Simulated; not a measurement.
# Atoms in CsHgBr₃

CsHgBr₃ in the tetragonal space group I4/mcm; a = 7.859 Å and c = 11.272 Å. This is the relaxed structure, by PBEsol.

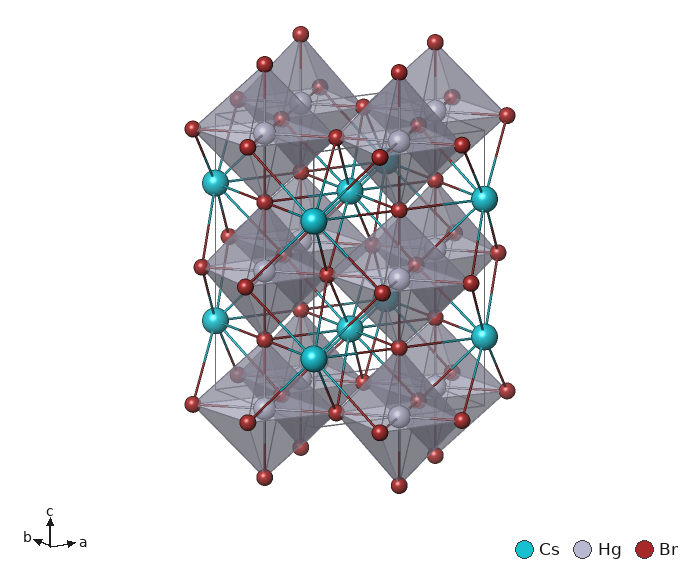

The Hg atoms sit inside the shaded polyhedra. The frame is the conventional cell. Atoms beyond the cell are drawn where they complete the neighbours of those inside.

Around each Cs lie twelve Br, at the corners of a cuboctahedron, 3.93–3.96 Å away. Around each Hg lie six Br, at the corners of a distorted octahedron, two at 2.59 Å and four at 2.82–2.97 Å. The CsBr₁₂ cuboctahedra share faces and corners with one another. The HgBr₆ octahedra share corners with one another. Each Br is bound to four Cs and two Hg. Taken together, the bonds run through the whole crystal in three dimensions.

The conventional cell holds 4 formula units in 696.1 Å³, which makes a density of 5.47 g/cm³.

Cost of the run (cell relaxation, PBEsol, CsHgBr3, 10 atoms, k-mesh 6×6×6, cutoff 420 eV): 31 s of wall time on 4 threads of Arm Neoverse V2, shared host.
